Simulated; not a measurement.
# PbBrF: one candidate structure, part 2 of 3

Aim: relax PbBrF from this start, structure reported for this formula (P4/nmm, No. 129), and see where it ends.

DFT PBE, scalar-relativistic, plane waves, PAW. Earlier steps stand in the parts before.

## (3) Full relaxation

Input file input.yaml:

```yaml
crystal:
  lattice:
    - [4.18, 0.0, 0.0]
    - [0.0, 4.18, 0.0]
    - [0.0, 0.0, 7.59]
  atoms:
    - { symbol: Pb, position: [0.0, 0.5, 0.195] }
    - { symbol: Pb, position: [0.5, 0.0, 0.805] }
    - { symbol: Br, position: [0.0, 0.5, 0.65] }
    - { symbol: Br, position: [0.5, 0.0, 0.35] }
    - { symbol: F, position: [0.5, 0.5, 0.0] }
    - { symbol: F, position: [0.0, 0.0, 0.0] }
basis:
  ecutwfc: 420
kpoints:
  mp_grid: { grid: [6, 6, 4] }
hamiltonian:
  xc: pbe
scf:
  occupations: { method: gaussian, width: 0.02 }
output:
  forces: true
  stress: true
  eigenvalues: true
relax:
  adjacent_minimum: "off"
  f_tol: 0.01
  max_steps: 80
  cell: { stress_tol: 0.05 }
```

The run is started by

```console
$ dft run input.yaml --threads 1 --pin off --max-ram 2560MiB --backend cpu --events-out ev --progress --plain --runs-dir out
```

The program printed:

```text
Warning: RAYON_NUM_THREADS=1 ignored (pool sized by the plan → 1); use --threads N
Engine: dft, aarch64-unknown-linux-gnu
Pseudopotentials: kind: paw
Pseudopotential: Pb, paw, valence charge 14, recommended cutoff 420 eV (normal), Pb.paw
Pseudopotential: Br, paw, valence charge 7, recommended cutoff 420 eV (normal), Br.paw
Pseudopotential: F, paw, valence charge 7, recommended cutoff 420 eV (normal), F.paw
Functional definition: PBE
  parameter kappa = 0.804
  parameter beta = 0.06672455060314922
  exchange = pbe_x(kappa = kappa, mu = beta*pi^2/3)
  correlation = pbe_c(beta = beta)
Crystal: 6 atoms, lattice volume = 132.616 Å³
Basis set: ecut = 420 eV, 2577 PW (Γ), exchange–correlation on 60×60×108 points (8 copies of the dense FFT grid, shifted against one another)
Bands: 34, of which v1, the nominal top of the filled ones, is band 28 counted from 1 (27 counted from 0)
Symmetry: 16 space group operations
Space group: P4/nmm (ITA 129), of the structure as read, at distance tolerance 5.1e-5 Å
k-points: 30 of 144
Non-local potential: Pb, projectors of the file, l = 0: 2, l = 1: 2, l = 2: 2, l = 3: 2
Non-local potential: Br, projectors of the file, l = 0: 2, l = 1: 2, l = 2: 2
Non-local potential: F, projectors of the file, l = 0: 2, l = 1: 2, l = 2: 1
PAW form: soft (Blöchl's): semilocal exchange-correlation on the pseudo side does not see the compensation charge
PAW one-centre angular grid: Pb, 590 points (default); XC on 64 Gauss nodes
PAW one-centre angular grid: Br, 110 points (default); XC on 64 Gauss nodes
PAW one-centre angular grid: F, 110 points (default); XC on 64 Gauss nodes
Initial density: superposition of atomic densities (neutral atoms: chi_scale 0, normalization atom), corrected by the library's trained network
Initial wavefunctions: pseudopotential atomic-orbital guess
Functional: x = pbe(κ = 0.804, μ = 0.2195149727645171), c = pbe(β = 0.06672455060314922)
SCF iter   1: F=—  HF=-31000.283296 eV  |F-HF|=—  |Δ(HF+E_count)|=         —  Δρ=9.34e-4  dr2=7.81e-4  ethr=1.77e-3  ⟨swp⟩=7.9  Hψ=4667  notcnv=0
preconditioner: auto → Resta (q_TF=auto, 2.363 Å⁻¹)  ε∞=3.7  [insulator: Δε(μ)=2.600 eV  Ē_g=14.555 eV  σ=0.020 eV  W_gap=1.00  n_scr=36 (ndim 8)  ℏωp=24.1 eV  f_vac=0.002  D(μ)=0.00/eV (n_scr^D=0)  ε∞_Penn≈3.7]
SCF iter   2: F=—  HF=-31000.284246 eV  |F-HF|=—  |Δ(HF+E_count)|=   9.50e-4  Δρ=5.38e-4  dr2=2.06e-4  ethr=1.39e-6  ⟨swp⟩=3.3  Hψ=2587  notcnv=0  defer=16
SCF iter   3: F=—  HF=-31000.284675 eV  |F-HF|=—  |Δ(HF+E_count)|=   4.29e-4  Δρ=2.89e-4  dr2=8.39e-5  ethr=3.67e-7  ⟨swp⟩=2.0  Hψ=1805  notcnv=0  defer=16
SCF iter   4: F=—  HF=-31000.284549 eV  |F-HF|=—  |Δ(HF+E_count)|=   1.26e-4  Δρ=6.23e-5  dr2=3.19e-6  ethr=1.50e-7  ⟨swp⟩=2.0  Hψ=1781  notcnv=0  defer=16
SCF iter   5: F=—  HF=-31000.284551 eV  |F-HF|=—  |Δ(HF+E_count)|=   2.57e-6  Δρ=2.02e-5  dr2=3.70e-7  ethr=5.70e-9  ⟨swp⟩=2.0  Hψ=1488  notcnv=0  defer=16
SCF iter   6: F=-31000.284552 eV  HF=-31000.284552 eV  |F-HF|=3.70e-8  |Δ(HF+E_count)|=   6.97e-7  Δρ=4.61e-6  dr2=2.73e-8  ethr=1.79e-10  ⟨swp⟩=8.9  Hψ=5159  notcnv=0
SCF 1 converged in 6 iterations: F = -31000.284552 eV  dr2 = 2.73e-8
relax step   1: F+E_penalty+E_count = -31000.28455195 eV  Δ(F+E_penalty+E_count) = +0.000e0 eV  max|allowed force component| = 1.015e-1 eV/Å  Δτ_max = 0.0000 Å  P = +2.260 GPa  Ω = 132.616 Å³  (6 SCF iters, dr2 threshold 1.00e-7 eV, accepted)
Crystal: 6 atoms, lattice volume = 140.972 Å³
Basis set: ecut = 420 eV, 2737 PW (Γ), exchange–correlation on 60×60×108 points (8 copies of the dense FFT grid, shifted against one another)
Initial density: handed on by an earlier stage of this run
Initial wavefunctions: those handed on with the density
iter 1 solved again at ethr=1.51e-4 eV; its pass at ethr=3.10e-3 eV (dr2=8.46e-2 eV) is discarded
SCF iter   1: F=—  HF=-31000.325112 eV  |F-HF|=—  |Δ(HF+E_count)|=         —  Δρ=5.09e-3  dr2=8.35e-2  ethr=1.51e-4  ⟨swp⟩=2.2  Hψ=5845  notcnv=0
preconditioner: auto → Resta (q_TF=auto, 2.339 Å⁻¹)  ε∞=3.7  [insulator: Δε(μ)=2.605 eV  Ē_g=14.305 eV  σ=0.020 eV  W_gap=1.00  n_scr=36 (ndim 8)  ℏωp=23.4 eV  f_vac=0.008  D(μ)=0.00/eV (n_scr^D=0)  ε∞_Penn≈3.7]
SCF iter   2: F=—  HF=-31000.307146 eV  |F-HF|=—  |Δ(HF+E_count)|=   1.80e-2  Δρ=3.14e-3  dr2=8.94e-3  ethr=1.49e-4  ⟨swp⟩=2.9  Hψ=1799  notcnv=0
SCF iter   3: F=—  HF=-31000.304704 eV  |F-HF|=—  |Δ(HF+E_count)|=   2.44e-3  Δρ=1.03e-3  dr2=1.88e-3  ethr=1.60e-5  ⟨swp⟩=2.1  Hψ=1925  notcnv=0  defer=46
SCF iter   4: F=—  HF=-31000.304215 eV  |F-HF|=—  |Δ(HF+E_count)|=   4.90e-4  Δρ=2.70e-4  dr2=1.62e-4  ethr=3.37e-6  ⟨swp⟩=2.9  Hψ=1899  notcnv=0  defer=46
SCF iter   5: F=—  HF=-31000.304158 eV  |F-HF|=—  |Δ(HF+E_count)|=   5.62e-5  Δρ=6.45e-5  dr2=6.07e-6  ethr=2.89e-7  ⟨swp⟩=2.1  Hψ=1460  notcnv=0  defer=46
SCF iter   6: F=-31000.304165 eV  HF=-31000.304164 eV  |F-HF|=1.84e-7  |Δ(HF+E_count)|=   6.03e-6  Δρ=1.34e-5  dr2=3.11e-7  ethr=1.07e-9  ⟨swp⟩=9.2  Hψ=5321  notcnv=0
SCF 2 converged in 6 iterations: F = -31000.304165 eV  dr2 = 3.11e-7
relax step   2: F+E_penalty+E_count = -31000.30416457 eV  Δ(F+E_penalty+E_count) = -1.961e-2 eV  max|allowed force component| = 9.612e-2 eV/Å  Δτ_max = 0.0233 Å  P = -1.039 GPa  Ω = 140.972 Å³  energy of the carried Pulay correction = -9.739e-3 eV  (6 SCF iters, dr2 threshold 6.00e-7 eV, accepted)
Crystal: 6 atoms, lattice volume = 138.455 Å³
Basis set: ecut = 420 eV, 2689 PW (Γ), exchange–correlation on 60×60×108 points (8 copies of the dense FFT grid, shifted against one another)
iter 1 solved again at ethr=1.14e-5 eV; its pass at ethr=3.10e-3 eV (dr2=6.41e-3 eV) is discarded
SCF iter   1: F=—  HF=-31000.320199 eV  |F-HF|=—  |Δ(HF+E_count)|=         —  Δρ=1.43e-3  dr2=6.09e-3  ethr=1.14e-5  ⟨swp⟩=2.0  Hψ=5588  notcnv=0
preconditioner: auto → Resta (q_TF=auto, 2.346 Å⁻¹)  ε∞=3.7  [insulator: Δε(μ)=2.603 eV  Ē_g=14.367 eV  σ=0.020 eV  W_gap=1.00  n_scr=36 (ndim 8)  ℏωp=23.6 eV  f_vac=0.005  D(μ)=0.00/eV (n_scr^D=0)  ε∞_Penn≈3.7]
SCF iter   2: F=—  HF=-31000.318975 eV  |F-HF|=—  |Δ(HF+E_count)|=   1.22e-3  Δρ=6.47e-4  dr2=1.48e-3  ethr=1.09e-5  ⟨swp⟩=2.0  Hψ=1169  notcnv=0
SCF iter   3: F=—  HF=-31000.318564 eV  |F-HF|=—  |Δ(HF+E_count)|=   4.11e-4  Δρ=1.76e-4  dr2=6.92e-5  ethr=2.64e-6  ⟨swp⟩=2.5  Hψ=1792  notcnv=0
SCF iter   4: F=—  HF=-31000.318453 eV  |F-HF|=—  |Δ(HF+E_count)|=   1.11e-4  Δρ=3.57e-5  dr2=2.21e-6  ethr=1.24e-7  ⟨swp⟩=2.6  Hψ=1882  notcnv=0
iter 5 did not close the SCF: its close was put off for the readings that it lacked (scf_convergence_deferred on its scf_iter line)
SCF iter   5: F=-31000.318453 eV  HF=-31000.318453 eV  |F-HF|=1.22e-7  |Δ(HF+E_count)|=   3.89e-7  Δρ=1.15e-5  dr2=1.28e-7  ethr=3.94e-9  ⟨swp⟩=2.0  Hψ=1783  notcnv=0
SCF iter   6: F=-31000.318453 eV  HF=-31000.318453 eV  |F-HF|=2.94e-9  |Δ(HF+E_count)|=   1.44e-7  Δρ=3.48e-6  dr2=1.53e-8  ethr=2.28e-10  ⟨swp⟩=2.4  Hψ=3512  notcnv=0
SCF 3 converged in 6 iterations: F = -31000.318453 eV  dr2 = 1.53e-8
relax step   3: F+E_penalty+E_count = -31000.31845344 eV  Δ(F+E_penalty+E_count) = -1.429e-2 eV  max|allowed force component| = 3.278e-2 eV/Å  Δτ_max = 0.0129 Å  P = -0.053 GPa  Ω = 138.455 Å³  energy of the carried Pulay correction = -6.869e-3 eV  (6 SCF iters, dr2 threshold 6.00e-7 eV, accepted)
[... from here on, the SCF cycles and remarks between the steps are left out ...]
relax step   4: F+E_penalty+E_count = -31000.32119919 eV  Δ(F+E_penalty+E_count) = -2.746e-3 eV  max|allowed force component| = 2.132e-2 eV/Å  Δτ_max = 0.0148 Å  P = -0.005 GPa  Ω = 138.909 Å³  energy of the carried Pulay correction = -7.391e-3 eV  (6 SCF iters, dr2 threshold 9.39e-8 eV, accepted)
relax step   5: F+E_penalty+E_count = -31000.32165158 eV  Δ(F+E_penalty+E_count) = -4.524e-4 eV  max|allowed force component| = 1.179e-2 eV/Å  Δτ_max = 0.0114 Å  P = +0.020 GPa  Ω = 139.383 Å³  energy of the carried Pulay correction = -7.934e-3 eV  (6 SCF iters, dr2 threshold 2.84e-8 eV, accepted)
relax step   6: F+E_penalty+E_count = -31000.32140274 eV  Δ(F+E_penalty+E_count) = +2.488e-4 eV  max|allowed force component| = 1.300e-2 eV/Å  Δτ_max = 0.0099 Å  P = -0.008 GPa  Ω = 139.728 Å³  energy of the carried Pulay correction = -8.327e-3 eV  (6 SCF iters, dr2 threshold 8.69e-9 eV, accepted)
relax step   7: F+E_penalty+E_count = -31000.32143598 eV  Δ(F+E_penalty+E_count) = -3.323e-5 eV  max|allowed force component| = 2.099e-4 eV/Å  Δτ_max = 0.0014 Å  P = -0.001 GPa  Ω = 139.723 Å³  energy of the carried Pulay correction = -8.321e-3 eV  (6 SCF iters, dr2 threshold 1.06e-8 eV, accepted)
relax step   8: F+E_penalty+E_count = -31000.33488953 eV  Δ(F+E_penalty+E_count) = -1.345e-2 eV  max|allowed force component| = 4.117e-4 eV/Å  Δτ_max = 0.0000 Å  P = +0.171 GPa  Ω = 139.723 Å³  stress off target by 2.87e-1 GPa  SCF on the basis re-selected at this cell (its energy is not comparable with the rows above)  (6 SCF iters)
relax step   9: F+E_penalty+E_count = -31000.33558819 eV  Δ(F+E_penalty+E_count) = -6.987e-4 eV  max|allowed force component| = 7.561e-4 eV/Å  Δτ_max = 0.0181 Å  P = +0.070 GPa  Ω = 141.001 Å³  energy of the carried Pulay correction = -1.505e-3 eV  (7 SCF iters, dr2 threshold 2.06e-7 eV, accepted)
relax step  10: F+E_penalty+E_count = -31000.33501030 eV  Δ(F+E_penalty+E_count) = +5.779e-4 eV  max|allowed force component| = 1.057e-3 eV/Å  Δτ_max = 0.0138 Å  P = +0.023 GPa  Ω = 141.962 Å³  energy of the carried Pulay correction = -2.706e-3 eV  (7 SCF iters, dr2 threshold 4.15e-8 eV, accepted)
relax step  11: F+E_penalty+E_count = -31000.33474093 eV  Δ(F+E_penalty+E_count) = +2.694e-4 eV  max|allowed force component| = 9.477e-4 eV/Å  Δτ_max = 0.0030 Å  P = -0.001 GPa  Ω = 142.187 Å³  energy of the carried Pulay correction = -2.996e-3 eV  (7 SCF iters, accepted)
relax step  12: F+E_penalty+E_count = -31000.33892627 eV  Δ(F+E_penalty+E_count) = -4.185e-3 eV  max|allowed force component| = 1.114e-3 eV/Å  Δτ_max = 0.0000 Å  P = +0.023 GPa  Ω = 142.187 Å³  stress off target by 9.57e-2 GPa  SCF on the basis re-selected at this cell (its energy is not comparable with the rows above)  (6 SCF iters)
relax step  13: F+E_penalty+E_count = -31000.33846726 eV  Δ(F+E_penalty+E_count) = +4.590e-4 eV  max|allowed force component| = 5.615e-4 eV/Å  Δτ_max = 0.0183 Å  P = +0.022 GPa  Ω = 143.300 Å³  energy of the carried Pulay correction = -1.274e-3 eV  (7 SCF iters, dr2 threshold 2.29e-8 eV, accepted)
relax step  14: F+E_penalty+E_count = -31000.33790020 eV  Δ(F+E_penalty+E_count) = +5.671e-4 eV  max|allowed force component| = 8.369e-4 eV/Å  Δτ_max = 0.0082 Å  P = +0.008 GPa  Ω = 143.843 Å³  energy of the carried Pulay correction = -1.928e-3 eV  (8 SCF iters, accepted)
relax step  15: F+E_penalty+E_count = -31000.34023857 eV  Δ(F+E_penalty+E_count) = -2.338e-3 eV  max|allowed force component| = 6.992e-4 eV/Å  Δτ_max = 0.0000 Å  P = +0.018 GPa  Ω = 143.843 Å³  stress off target by 6.10e-2 GPa  SCF on the basis re-selected at this cell (its energy is not comparable with the rows above)  (6 SCF iters)
relax step  16: F+E_penalty+E_count = -31000.33943607 eV  Δ(F+E_penalty+E_count) = +8.025e-4 eV  max|allowed force component| = 1.259e-2 eV/Å  Δτ_max = 0.0200 Å  P = +0.051 GPa  Ω = 144.817 Å³  energy of the carried Pulay correction = -1.097e-3 eV  (7 SCF iters, dr2 threshold 9.31e-9 eV, accepted)
relax step  17: F+E_penalty+E_count = -31000.33465000 eV  Δ(F+E_penalty+E_count) = +4.786e-3 eV  max|allowed force component| = 7.506e-2 eV/Å  Δτ_max = 0.0244 Å  P = -0.144 GPa  Ω = 146.738 Å³  energy of the carried Pulay correction = -3.462e-3 eV  (7 SCF iters, dr2 threshold 9.91e-9 eV, rejected (line search))
relax step  18: F+E_penalty+E_count = -31000.33924668 eV  Δ(F+E_penalty+E_count) = +1.894e-4 eV  max|allowed force component| = 1.165e-3 eV/Å  Δτ_max = 0.0023 Å  P = +0.003 GPa  Ω = 145.045 Å³  energy of the carried Pulay correction = -1.365e-3 eV  (9 SCF iters, accepted)
iter 1 solved again at ethr=1.05e-7 eV; its pass at ethr=3.10e-3 eV (dr2=5.87e-5 eV) is discarded
SCF iter   1: F=—  HF=-31000.340995 eV  |F-HF|=—  |Δ(HF+E_count)|=         —  Δρ=7.70e-5  dr2=1.10e-6  ethr=1.05e-7  ⟨swp⟩=4.3  Hψ=7954  notcnv=0
preconditioner: auto → Resta (q_TF=auto, 2.328 Å⁻¹)  ε∞=3.6  [insulator: Δε(μ)=2.674 eV  Ē_g=14.386 eV  σ=0.020 eV  W_gap=1.00  n_scr=38 (ndim 8)  ℏωp=23.1 eV  f_vac=0.021  D(μ)=0.00/eV (n_scr^D=0)  ε∞_Penn≈3.6]
SCF iter   2: F=—  HF=-31000.340892 eV  |F-HF|=—  |Δ(HF+E_count)|=   1.02e-4  Δρ=3.66e-5  dr2=3.75e-7  ethr=1.97e-9  ⟨swp⟩=2.1  Hψ=1843  notcnv=0
SCF iter   3: F=—  HF=-31000.340898 eV  |F-HF|=—  |Δ(HF+E_count)|=   5.78e-6  Δρ=1.70e-5  dr2=5.64e-8  ethr=6.69e-10  ⟨swp⟩=2.0  Hψ=1234  notcnv=0
SCF iter   4: F=—  HF=-31000.340899 eV  |F-HF|=—  |Δ(HF+E_count)|=   1.26e-6  Δρ=7.46e-7  dr2=2.36e-10  ethr=1.01e-10  ⟨swp⟩=2.0  Hψ=1756  notcnv=0
SCF iter   5: F=-31000.340899 eV  HF=-31000.340899 eV  |F-HF|=3.64e-11  |Δ(HF+E_count)|=  4.87e-10  Δρ=2.13e-7  dr2=4.81e-11  ethr=1.00e-12  ⟨swp⟩=5.5  Hψ=4125  notcnv=0
SCF 19 converged in 5 iterations: F = -31000.340899 eV  dr2 = 4.81e-11
relax step  19: F+E_penalty+E_count = -31000.34089934 eV  Δ(F+E_penalty+E_count) = -1.653e-3 eV  max|allowed force component| = 1.100e-3 eV/Å  Δτ_max = 0.0000 Å  P = +0.009 GPa  Ω = 145.045 Å³  stress off target by 4.11e-2 GPa  SCF on the basis re-selected at this cell (its energy is not comparable with the rows above)  (5 SCF iters)
basis re-selected at this cell: Δ(F+E_penalty+E_count) = -1.653e-3 eV, ΔP = +0.006 GPa vs the last step (what re-selecting the basis moved, of the pressure what is left beyond the Pulay correction that the steps carried, after the strain that the cell walked since its last selection, with what the two solves' SCF thresholds leave and, on support functions, any second-order correction that the steps lacked; it is no measure of the basis error at this ecutwfc). This SCF's stress stands 4.11e-2 GPa from its target on what of the cell is left free (relax.cell.stress_tol is 5.00e-2 GPa) and its largest allowed force component is 1.10e-3 eV/Å (relax.f_tol is 1.00e-2 eV/Å): within both
SCF converged after 5 iterations
Free energy (F): -31000.340899 eV
Harris-Foulkes:  -31000.340899 eV  (|F-HF|=3.64e-11)
Internal energy: -31000.340899 eV  (E = F + TS)
E sigma→0 (E₀):  -31000.340899 eV
Fermi energy:    6.220615 eV
--- Per-component energies (eV) ---
  E_band       = -256.313356
  E_kinetic    = 1248.637991
  E_local      = -5039.556076  (includes V_loc(G=0)·N_el)
  E_nonlocal   = 987.486746
  E_hartree    = 2017.405880
  E_xc         = -1130.806452
  E_vxc        = -676.647016  (∫ρ·V_xc dr)
  E_paw        = -25697.493106  (= ΣΔE_a)
  E_vpaw       = -811.050749  (= ΣTr[D̂ρ^β])
  E_aug_tail   = 0.004194  (compensation charges beyond the density's cutoff)
  E_ewald      = -3386.020076
  E_smearing   = -0.000000  (= −TS)
  E_closure    = 0.000000  (closes the sum)
  Σ components = -31000.340899   (vs F -31000.340899, Δ=0.00e0)
--- Forces (eV/Å), atoms counted from 1 ---
  atom   1  Pb     0.00000000     0.00000000    -0.00052747
  atom   2  Pb     0.00000000     0.00000000     0.00052747
  atom   3  Br     0.00000000     0.00000000    -0.00110028
  atom   4  Br     0.00000000     0.00000000     0.00110028
  atom   5  F      0.00000000     0.00000000     0.00000000
  atom   6  F      0.00000000     0.00000000    -0.00000000
  max |Σ_I F_I| component: 2.06e-17 eV/Å
--- Stress (GPa, compression-positive) ---
       -0.007345       0.000000       0.000000
        0.000000      -0.007345       0.000000
        0.000000       0.000000       0.041086
  P = ⅓ Tr σ = 0.0088 GPa (0.088 kbar)
--- Band table (eV; the first three rows and the last of 30) ---
  k-point 0: bands = ["-17.1103", "-16.7270", "-10.7629", "-10.7513", "-10.7469", "-10.7469", "-10.7430", "-10.7065", "-10.7065", "-10.6882", "-10.6780", "-10.6384", "-8.3987", "-8.1894", "-2.1249", "-1.0917", "0.7596", "0.7596", "1.7896", "2.1245", "2.1245", "2.6713", "3.5499", "3.8079", "3.8079", "4.0156", "4.0156", "4.6941", "7.9803", "9.1192", "10.7879", "10.7879", "11.2816", "11.2816"]
  k-point 1: bands = ["-17.1103", "-16.7270", "-10.7620", "-10.7513", "-10.7468", "-10.7468", "-10.7438", "-10.7066", "-10.7066", "-10.6882", "-10.6780", "-10.6384", "-8.4066", "-8.1815", "-2.0987", "-1.1372", "0.7621", "0.7621", "1.7891", "2.1240", "2.1240", "2.6956", "3.5519", "3.7220", "3.7220", "4.1047", "4.1047", "4.7893", "7.7558", "9.0212", "10.7786", "10.7786", "11.2765", "11.2765"]
  k-point 2: bands = ["-17.1103", "-16.7270", "-10.7610", "-10.7514", "-10.7467", "-10.7467", "-10.7446", "-10.7068", "-10.7068", "-10.6882", "-10.6780", "-10.6383", "-8.4139", "-8.1742", "-2.0701", "-1.1845", "0.7648", "0.7648", "1.7891", "2.1235", "2.1235", "2.7155", "3.5639", "3.6649", "3.6649", "4.1650", "4.1650", "4.8835", "7.5578", "8.9001", "10.7692", "10.7692", "11.2716", "11.2716"]
  k-point 29: bands = ["-16.9047", "-16.9047", "-10.7650", "-10.7650", "-10.7168", "-10.7168", "-10.7149", "-10.7149", "-10.6682", "-10.6682", "-10.6433", "-10.6433", "-7.9191", "-7.9191", "-2.0851", "-2.0851", "0.7552", "0.7552", "1.9251", "1.9251", "2.3425", "2.3425", "2.8202", "2.8202", "2.9366", "2.9366", "4.0691", "4.0691", "9.3622", "9.3622", "9.6887", "9.6887", "10.3991", "10.3991"]
--- Relaxed structure (15 steps of the walk, 14 accepted, 4 SCFs on fresh bases) ---
  F+E_penalty+E_count = -31000.34089934 eV   max|allowed force component| = 1.100e-3 eV/Å   (the final SCF, on the basis selected at the relaxed cell)
  cell:  # Å, volume = 145.0450 Å³
    - [4.157479969046692, -3.231295252983065e-34, 0.0]
    - [-1.6526471904569877e-34, 4.157479969046692, 0.0]
    - [0.0, 0.0, 8.391553038282273]
  atoms:
    - { symbol: Pb, position: [2.8691811076529973e-35, 0.5, 0.18027262022848697] }
    - { symbol: Pb, position: [0.5, 1.0588823115541112e-35, 0.819727379771513] }
    - { symbol: Br, position: [3.5126095944188806e-35, 0.5, 0.663584153730934] }
    - { symbol: Br, position: [0.5, 7.191700685413544e-36, 0.336415846269066] }
    - { symbol: F, position: [0.5, 0.5, -9.523075735489836e-21] }
    - { symbol: F, position: [-4.483001741126403e-35, -2.5722141137610505e-36, -9.523075735489354e-21] }
```

Wall time 3.4 min (1 thread of Arm Neoverse V1, shared host); peak memory 0.44 GiB.

Relaxation path:

```csv
step,energy from step 1 (eV/cell),largest force component (eV/Å),pressure (GPa),volume (Å³)
1,0.0000,0.1015,2.26,132.62
2,-0.0196,0.0961,-1.04,140.97
3,-0.0339,0.0328,-0.05,138.46
4,-0.0366,0.0213,0.00,138.91
5,-0.0371,0.0118,0.02,139.38
6,-0.0369,0.0130,-0.01,139.73
7,-0.0369,0.0002,0.00,139.72
8,-0.0503,0.0004,0.17,139.72
9,-0.0510,0.0008,0.07,141.00
10,-0.0505,0.0011,0.02,141.96
11,-0.0502,0.0009,0.00,142.19
12,-0.0544,0.0011,0.02,142.19
13,-0.0539,0.0006,0.02,143.30
14,-0.0533,0.0008,0.01,143.84
15,-0.0557,0.0007,0.02,143.84
16,-0.0549,0.0126,0.05,144.82
17,-0.0501,0.0751,-0.14,146.74
18,-0.0547,0.0012,0.00,145.04
19,-0.0563,0.0011,0.01,145.04
```

Step 1 is the start. Steps 8, 12, 15, 19 each repeat the geometry before them on a plane-wave basis chosen anew, so the energy can jump there without any move. Step 17 was tried and not accepted.

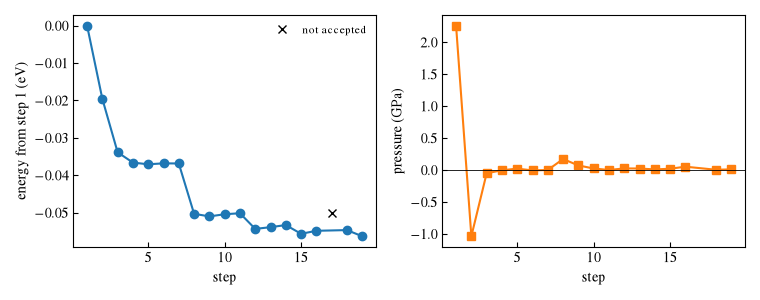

Energy and pressure along the relaxation.

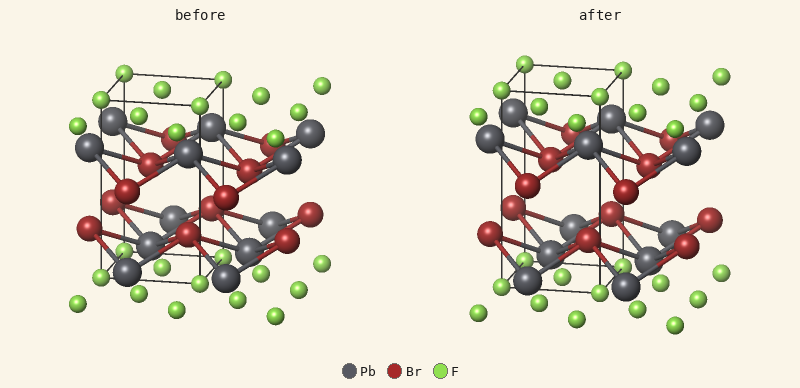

The structure before (left) and after (right) the relaxation, drawn at the same scale.

|  | before | after | change |
| --- | --- | --- | --- |
| a (Å) | 4.180 | 4.157 | -0.5 % |
| b (Å) | 4.180 | 4.157 | -0.5 % |
| c (Å) | 7.590 | 8.392 | +10.6 % |
| volume (Å³/atom) | 22.10 | 24.17 | +9.4 % |
| shortest distance (Å) | 2.561 | 2.571 | +0.4 % |
| space group (0.01 Å) | P4/nmm | P4/nmm | same |

The end holds layers, chains or molecules that no bond joins, and this functional has no dispersion term, so the space between them comes out too large.

Forces and stress were held to the start's 16 operations: a distortion of lower symmetry was not tested.

(Continued in part 3 of 3.)
